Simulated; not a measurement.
# C₂H₄BFO: a spread of methods and bases

Aim: run C₂H₄BFO under a spread of inputs, and see what each costs and gives.

The runs use an electronic-structure code, Gaussian basis; the settings change from run to run.

**1. The geometry**

The geometry comes from an earlier relaxation with PBE0-D4 in a triple-zeta def2 set; it is a stationary point, not always the lowest conformer.

SMILES `O/C=C/BF`, 9 atoms, charge 0, spin multiplicity 1.

Atoms are counted from 1 here; the program's logs count them from 0.

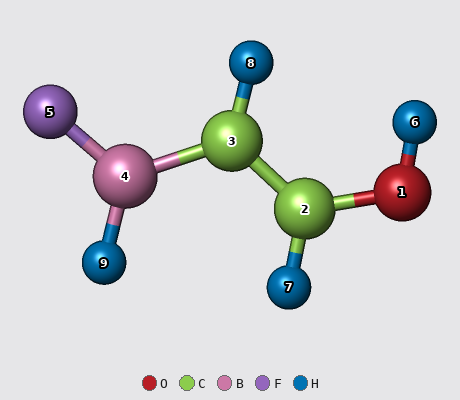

The structure; oxygen red, carbon green, boron pink, fluorine purple, hydrogen blue; atoms are numbered from 1 in the order of the file.

Coordinates:

| atom | x (Å) | y (Å) | z (Å) |
| --- | --- | --- | --- |
| O1 | -2.0157 | -0.4953 | 0.6449 |
| C2 | -0.7946 | -0.5417 | 0.1113 |
| C3 | 0.1393 | 0.4235 | 0.1238 |
| B4 | 1.4703 | 0.1512 | -0.5511 |
| F5 | 2.4283 | 1.0770 | -0.5652 |
| H6 | -2.1521 | 0.3633 | 1.0633 |
| H7 | -0.6168 | -1.5006 | -0.3667 |
| H8 | -0.0823 | 1.3705 | 0.6153 |
| H9 | 1.7123 | -0.8942 | -1.0926 |

**2. revPBE/STO-3G**

This run has finite nuclei.

The input, in.yaml:

```yaml
crystal:
  periodic: [false, false, false]
  atoms:
    - {symbol: O, position_ang: [-2.015748, -0.495289, 0.644945]}
    - {symbol: C, position_ang: [-0.794637, -0.541711, 0.111270]}
    - {symbol: C, position_ang: [0.139349, 0.423500, 0.123825]}
    - {symbol: B, position_ang: [1.470317, 0.151205, -0.551118]}
    - {symbol: F, position_ang: [2.428252, 1.076968, -0.565209]}
    - {symbol: H, position_ang: [-2.152065, 0.363251, 1.063253]}
    - {symbol: H, position_ang: [-0.616829, -1.500591, -0.366712]}
    - {symbol: H, position_ang: [-0.082342, 1.370462, 0.615316]}
    - {symbol: H, position_ang: [1.712303, -0.894196, -1.092569]}
basis:
  gaussian: {orbitals: STO-3G, nuclear_model: gaussian}
hamiltonian: {xc: {name: revPBE}}
```

On the command line:

```bash
> dft run in.yaml --threads 2 --pin off --events-out ev --progress --plain --max-ram 4352MiB
```

Output:

```text
Functional definition: revPBE
  name "revPBE"
  cite "Zhang & Yang, Phys. Rev. Lett. 80, 890 (1998) doi:10.1103/PhysRevLett.80.890"
  cite "Perdew, Burke & Ernzerhof, Phys. Rev. Lett. 77, 3865 (1996) doi:10.1103/PhysRevLett.77.3865"
  parameter kappa = 1.245
  parameter beta = 0.06672455060314922
  exchange = pbe_x(kappa = kappa, mu = beta*pi^2/3)
  correlation = pbe_c(beta = beta)
406 factors; integrals over basis functions are off by at most 8.0e-5 eV
mean field evaluation 1: about -7475.1683 eV, gradient 1.8e1 eV
mean field evaluation 2: about -7471.0878 eV, gradient 4.0e1 eV
mean field evaluation 4: about -7476.1872 eV, gradient 2.4e0 eV
mean field evaluation 8: about -7476.0859 eV, gradient 7.7e-2 eV
mean field -7476.08587673 eV, -274.7410884969 hartree, gradient 1.7e-5 eV, S^2 0.000000; 0 other end points of the search recorded, 0 dependent functions left out
reference -7476.08590100 eV, -274.7410893887 hartree; 19, 19 occupied and 10, 10 virtual orbitals, 406 factors
Total energy: -7476.08590100 eV, -274.7410893887 hartree
```

It took 0.4 s on 2 threads of Arm Neoverse V2, shared host.

**3. r2SCAN/x2c-TZVPPall**

This run has multiplicity 3, atoms shaken by 0.08 Å, D4 dispersion, high accuracy.

The input, in.yaml:

```yaml
crystal:
  periodic: [false, false, false]
  atoms:
    - {symbol: O, position_ang: [-2.074935, -0.441549, 0.602769]}
    - {symbol: C, position_ang: [-0.899636, -0.448008, 0.080941]}
    - {symbol: C, position_ang: [0.115827, 0.362690, 0.154051]}
    - {symbol: B, position_ang: [1.517234, 0.201194, -0.625619]}
    - {symbol: F, position_ang: [2.445728, 1.153636, -0.469104]}
    - {symbol: H, position_ang: [-2.204275, 0.472218, 1.051187]}
    - {symbol: H, position_ang: [-0.747948, -1.586680, -0.326225]}
    - {symbol: H, position_ang: [-0.189067, 1.274610, 0.675575]}
    - {symbol: H, position_ang: [1.717094, -0.802678, -1.124334]}
basis:
  gaussian: {orbitals: x2c-TZVPPall}
magnetization: {spin_polarized: true, initial_magnetization: 2}
hamiltonian: {xc: {name: r2SCAN}, dispersion: d4}
accuracy: high
output: {forces: true}
```

Launched as before.

Output, shortened:

```text
Functional definition: r2SCAN
  name "r2SCAN"
  cite "Furness, Kaplan, Ning, Perdew & Sun, J. Phys. Chem. Lett. 11, 8208 (2020) doi:10.1021/acs.jpclett.0c02405"
  cite "Furness, Kaplan, Ning, Perdew & Sun, J. Phys. Chem. Lett. 11, 9248 (2020) doi:10.1021/acs.jpclett.0c03077"
  parent r2scan
[...]
3715 factors; integrals over basis functions are off by at most 2.4e-8 eV
[...]
mean field -7579.83226726 eV, -278.5536980271 hartree, gradient 5.9e-8 eV, S^2 2.010444; 0 other end points of the search recorded, 0 dependent functions left out
[...]
reference -7579.83227068 eV, -278.5536981528 hartree; 20, 18 occupied and 191, 193 virtual orbitals, 3715 factors
Total energy: -7579.86553102 eV, -278.5549204474 hartree
Relativity: scalar
Atom 0 at    -2.074935    -0.441549     0.602769 Å, force    -2.928581     3.351797     2.760242 eV/Å
Atom 1 at    -0.899636    -0.448008     0.080941 Å, force    -2.928249   -10.467204    -3.634554 eV/Å
Atom 2 at     0.115827     0.362690     0.154051 Å, force     6.358058     5.510240    -0.302076 eV/Å
Atom 3 at     1.517234     0.201194    -0.625619 Å, force    -1.895411     1.240590     1.879097 eV/Å
Atom 4 at     2.445728     1.153636    -0.469104 Å, force     0.325729     0.265690    -0.071772 eV/Å
Atom 5 at    -2.204275     0.472218     1.051187 Å, force    -0.110060    -1.863242    -0.796386 eV/Å
Atom 6 at    -0.747948    -1.586680    -0.326225 Å, force    -0.069366     2.754524     0.791719 eV/Å
Atom 7 at    -0.189067     1.274610     0.675575 Å, force     0.728452     0.442453     0.233789 eV/Å
Atom 8 at     1.717094    -0.802678    -1.124334 Å, force     0.519428    -1.234848    -0.860059 eV/Å
Dipole moment:    -0.723857     0.100111     0.354676 e Å
```

Wall time 30 s (2 threads of Arm Neoverse V2, shared host); peak memory 1.3 GiB.

Largest force 11.461 eV/Å, dipole 3.90 D, ⟨S²⟩ 2.010.

**4. RPBE/6-31G***

Options: atoms shaken by 0.15 Å.

The input, in.yaml:

```yaml
crystal:
  periodic: [false, false, false]
  atoms:
    - {symbol: O, position_ang: [-2.018877, -0.547802, 0.555110]}
    - {symbol: C, position_ang: [-0.862948, -0.416563, 0.056470]}
    - {symbol: C, position_ang: [0.142161, 0.285001, 0.258263]}
    - {symbol: B, position_ang: [1.256519, 0.189221, -0.524031]}
    - {symbol: F, position_ang: [2.313923, 0.915869, -0.954571]}
    - {symbol: H, position_ang: [-2.098138, 0.446268, 1.120057]}
    - {symbol: H, position_ang: [-0.955121, -1.549201, -0.337814]}
    - {symbol: H, position_ang: [-0.193340, 1.477501, 0.606287]}
    - {symbol: H, position_ang: [1.763857, -0.845854, -1.022998]}
basis:
  gaussian: {orbitals: "6-31G*"}
hamiltonian: {xc: {name: RPBE}}
```

Launched as before.

Output:

```text
Functional definition: RPBE
  name "RPBE"
  cite "Hammer, Hansen & Nørskov, Phys. Rev. B 59, 7413 (1999) doi:10.1103/PhysRevB.59.7413"
  cite "Perdew, Burke & Ernzerhof, Phys. Rev. Lett. 77, 3865 (1996) doi:10.1103/PhysRevLett.77.3865"
  parameter kappa = 0.804
  parameter beta = 0.06672455060314922
  exchange = rpbe_x(kappa = kappa, mu = beta*pi^2/3)
  correlation = pbe_c(beta = beta)
910 factors; their error is unknown
mean field evaluation 1: about -7568.2820 eV, gradient 5.8e1 eV
mean field evaluation 2: about -7559.5750 eV, gradient 8.1e1 eV
mean field evaluation 4: about -7576.0085 eV, gradient 7.9e0 eV
mean field evaluation 8: about -7576.1272 eV, gradient 1.6e-1 eV
mean field evaluation 16: about -7576.0610 eV, gradient 3.6e-4 eV
mean field -7576.06098745 eV, -278.4151060503 hartree, gradient 2.2e-5 eV, S^2 0.000000; 0 other end points of the search recorded, 0 dependent functions left out
reference -7576.06100911 eV, -278.4151068464 hartree; 19, 19 occupied and 64, 64 virtual orbitals, 910 factors
Total energy: -7576.06100911 eV, -278.4151068464 hartree
```

Run time: 0.85 s. Hardware: 2 threads of Arm Neoverse V2, shared host.

**5. revPBE/def2-SVPD**

Options: charge -1, multiplicity 2, atoms shaken by 0.08 Å.

The input, in.yaml:

```yaml
crystal:
  periodic: [false, false, false]
  atoms:
    - {symbol: O, position_ang: [-1.967550, -0.509278, 0.751171]}
    - {symbol: C, position_ang: [-0.905874, -0.478007, 0.061203]}
    - {symbol: C, position_ang: [0.139747, 0.365696, 0.030107]}
    - {symbol: B, position_ang: [1.423670, 0.100774, -0.604153]}
    - {symbol: F, position_ang: [2.412129, 1.273820, -0.554634]}
    - {symbol: H, position_ang: [-2.049814, 0.337449, 1.023521]}
    - {symbol: H, position_ang: [-0.508589, -1.527915, -0.260542]}
    - {symbol: H, position_ang: [-0.053786, 1.370408, 0.463883]}
    - {symbol: H, position_ang: [1.645842, -0.908207, -1.249591]}
basis:
  gaussian: {orbitals: def2-SVPD}
total_charge: -1
magnetization: {spin_polarized: true, initial_magnetization: 1}
hamiltonian: {xc: {name: revPBE}}
output: {forces: true}
```

Launched as before.

Output, shortened:

```text
Functional definition: revPBE
  name "revPBE"
  cite "Zhang & Yang, Phys. Rev. Lett. 80, 890 (1998) doi:10.1103/PhysRevLett.80.890"
  cite "Perdew, Burke & Ernzerhof, Phys. Rev. Lett. 77, 3865 (1996) doi:10.1103/PhysRevLett.77.3865"
[...]
1123 factors; their error is unknown
[...]
mean field -7571.27857197 eV, -278.2393555231 hartree, gradient 3.0e-5 eV, S^2 0.759181; 5 other end points of the search recorded, 0 dependent functions left out
[...]
reference -7571.27863798 eV, -278.2393579489 hartree; 20, 19 occupied and 118, 119 virtual orbitals, 1123 factors
Total energy: -7571.27863798 eV, -278.2393579489 hartree
Atom 0 at    -1.967550    -0.509278     0.751171 Å, force    -4.830673    -4.019560     2.095110 eV/Å
Atom 1 at    -0.905874    -0.478007     0.061203 Å, force     4.918443    -4.867227    -4.758624 eV/Å
Atom 2 at     0.139747     0.365696     0.030107 Å, force     0.172691     2.669913     0.791283 eV/Å
Atom 3 at     1.423670     0.100774    -0.604153 Å, force     2.112472     1.403766    -0.021014 eV/Å
Atom 4 at     2.412129     1.273820    -0.554634 Å, force    -0.603063    -1.394511    -0.459487 eV/Å
Atom 5 at    -2.049814     0.337449     1.023521 Å, force    -1.267412     4.952137     2.185571 eV/Å
Atom 6 at    -0.508589    -1.527915    -0.260542 Å, force    -1.221273     0.923896     0.287755 eV/Å
Atom 7 at    -0.053786     1.370408     0.463883 Å, force     0.170623     0.270256     0.108889 eV/Å
Atom 8 at     1.645842    -0.908207    -1.249591 Å, force     0.548194     0.061330    -0.229484 eV/Å
Dipole moment:    -0.663420     0.112619     0.278088 e Å
```

It took 4.7 s on 2 threads of Arm Neoverse V2, shared host.

Largest force 8.398 eV/Å, ⟨S²⟩ 0.759.

**6. CAM-B3LYP/cc-pVDZ**

Options: D3(BJ) with three-body dispersion, high accuracy.

The input, in.yaml:

```yaml
crystal:
  periodic: [false, false, false]
  atoms:
    - {symbol: O, position_ang: [-2.015748, -0.495289, 0.644945]}
    - {symbol: C, position_ang: [-0.794637, -0.541711, 0.111270]}
    - {symbol: C, position_ang: [0.139349, 0.423500, 0.123825]}
    - {symbol: B, position_ang: [1.470317, 0.151205, -0.551118]}
    - {symbol: F, position_ang: [2.428252, 1.076968, -0.565209]}
    - {symbol: H, position_ang: [-2.152065, 0.363251, 1.063253]}
    - {symbol: H, position_ang: [-0.616829, -1.500591, -0.366712]}
    - {symbol: H, position_ang: [-0.082342, 1.370462, 0.615316]}
    - {symbol: H, position_ang: [1.712303, -0.894196, -1.092569]}
basis:
  gaussian: {orbitals: cc-pVDZ}
hamiltonian: {xc: {name: CAM-B3LYP}, dispersion: d3bjatm}
accuracy: high
output: {forces: true}
```

The command is unchanged.

Output, shortened:

```text
Functional definition: CAM-B3LYP
  name "CAM-B3LYP"
  cite "Yanai, Tew & Handy, Chem. Phys. Lett. 393, 51 (2004) doi:10.1016/j.cplett.2004.06.011"
  cite "Iikura, Tsuneda, Yanai & Hirao, J. Chem. Phys. 115, 3540 (2001) doi:10.1063/1.1383587"
  cite "Becke, Phys. Rev. A 38, 3098 (1988) doi:10.1103/PhysRevA.38.3098"
  cite "Lee, Yang & Parr, Phys. Rev. B 37, 785 (1988) doi:10.1103/PhysRevB.37.785"
  cite "Vosko, Wilk & Nusair, Can. J. Phys. 58, 1200 (1980) doi:10.1139/p80-159"
[...]
  # Exact exchange under (alpha + beta erf(omega r))/r, Becke's under what is left of 1/r.
[...]
2082 factors; integrals over basis functions are off by at most 3.2e-9 eV
411 factors; integrals over basis functions are off by at most 2.4e-9 eV
[...]
mean field -7577.66481025 eV, -278.4740454512 hartree, gradient 2.1e-8 eV, S^2 0.000000; 0 other end points of the search recorded, 0 dependent functions left out
[...]
Total energy: -7577.77111262 eV, -278.4779519909 hartree
Atom 0 at    -2.015748    -0.495289     0.644945 Å, force    -0.172942    -0.280578    -0.045182 eV/Å
Atom 1 at    -0.794637    -0.541711     0.111270 Å, force    -0.062992     0.103325     0.070127 eV/Å
Atom 2 at     0.139349     0.423500     0.123825 Å, force     0.184898    -0.034424    -0.092470 eV/Å
Atom 3 at     1.470317     0.151205    -0.551118 Å, force    -0.217310    -0.060122     0.066422 eV/Å
Atom 4 at     2.428252     1.076968    -0.565209 Å, force     0.274833     0.244992    -0.012777 eV/Å
Atom 5 at    -2.152065     0.363251     1.063253 Å, force    -0.008431     0.242201     0.105405 eV/Å
Atom 6 at    -0.616829    -1.500591    -0.366712 Å, force     0.028802    -0.264011    -0.123219 eV/Å
Atom 7 at    -0.082342     1.370462     0.615316 Å, force    -0.055537     0.221140     0.116344 eV/Å
Atom 8 at     1.712303    -0.894196    -1.092569 Å, force     0.028678    -0.172522    -0.084650 eV/Å
Dipole moment:    -0.453591     0.032983     0.204837 e Å
```

Wall time 4.5 s (2 threads of Arm Neoverse V2, shared host).

Largest force 0.368 eV/Å, dipole 2.40 D.

(Continued in part 2 of 2.)
